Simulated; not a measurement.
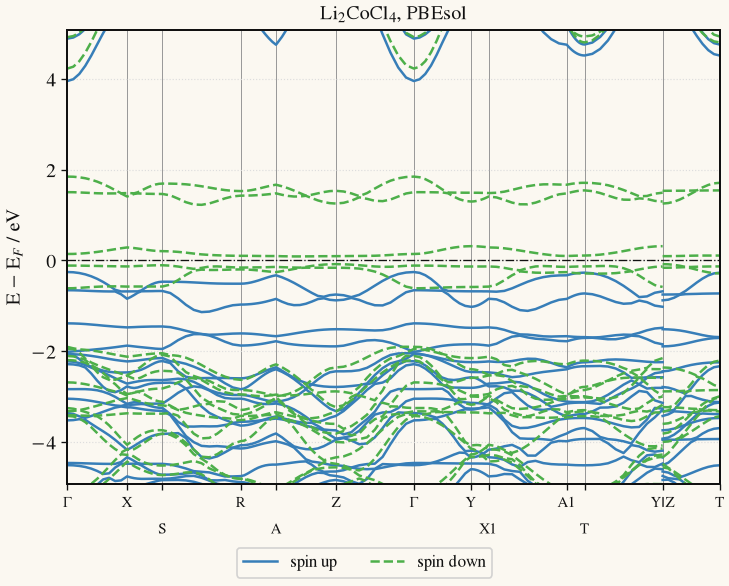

Band structure. Energies are counted from the Fermi level.

The input:

```yaml
crystal:
  lattice:
    - [3.61922174, -4.91556789, 0.0]
    - [3.61922174, 4.91556789, 0.0]
    - [0.0, 0.0, 3.58948008]
  atoms:
    - { symbol: Co, position: [0.0, 0.0, 0.0], spin: 2.0 }
    - { symbol: Cl, position: [0.2335304, 0.7664696, 0.0] }
    - { symbol: Cl, position: [0.22869983, 0.22869983, 0.5] }
    - { symbol: Cl, position: [0.7664696, 0.2335304, 0.0] }
    - { symbol: Cl, position: [0.77130017, 0.77130017, 0.5] }
    - { symbol: Li, position: [0.0, 0.5, 0.5] }
    - { symbol: Li, position: [0.5, 0.0, 0.5] }
hamiltonian:
  xc: pbesol
  pseudopotentials: { kind: paw }
magnetization:
  spin_polarized: true
kpoints:
  mp_grid: { grid: [5, 5, 8] }
  band_path:
    path:
      - [[0.0, 0.0, 0.0], [0.385526117, 0.385526117, 0.0], [0.0, 0.5, 0.0], [0.0, 0.5, 0.5], [0.385526117, 0.385526117, 0.5], [0.0, 0.0, 0.5], [0.0, 0.0, 0.0], [-0.5, 0.5, 0.0], [-0.385526117, 0.614473883, 0.0], [-0.385526117, 0.614473883, 0.5], [-0.5, 0.5, 0.5], [-0.5, 0.5, 0.0]]
      - [[0.0, 0.0, 0.5], [-0.5, 0.5, 0.5]]
    npoints: 10
scf:
  occupations: { method: fermi_dirac, width: 0.05 }
  n_extra_bands: 17
output:
  forces: true
  stress: true
  eigenvalues: true
  fatbands: true
```

System: Li$_{2}$CoCl$_{4}$, space group Cmmm (No. 65), 7 atoms in the primitive cell.

Computed with an electronic-structure code: PBEsol, built-in PAW, collinear spin, ferromagnetic start, no spin-orbit coupling, 5×5×8 k mesh, 420 eV cutoff, Fermi-Dirac smearing of 0.05 eV.

Is there a gap? Give its size, its kind and where the band edges lie.

The material is gapped. The gap along this path is 0.17 eV, from the valence-band top at Z to the conduction-band bottom between A and Z; the smallest direct gap within one spin, at Z, is only slightly larger at 0.18 eV. The top filled level has spin down and the bottom empty one spin down.

The run ends ferromagnetic, with 3.00 μB a cell. A cell with one magnetic atom can't hold antiferromagnetic order, which such compounds often take. The PAW data sets were made with another functional. LDA, GGA and most meta-GGA functionals understate gaps. The cell is a database's computed one. In reduced coordinates of the cell that was run, X is (0.386, 0.386, 0), S is (0, 0.5, 0), R is (0, 0.5, 0.5), A is (0.386, 0.386, 0.5), Z is (0, 0, 0.5), Y is (−0.5, 0.5, 0), X1 is (−0.386, 0.614, 0), A1 is (−0.386, 0.614, 0.5) and T is (−0.5, 0.5, 0.5).

Cost: the PBEsol band structure behind this (7 atoms in its input) needed 86 s (wall time) on 4 threads of Arm Neoverse V1, with a peak memory of 1.6 GiB. The command was `dft run input.yaml --threads 4 --pin off --max-ram 11264MiB --backend cpu --events-out ev --progress --plain --runs-dir out`. The host was shared, so the time is rough. The program was a development build.
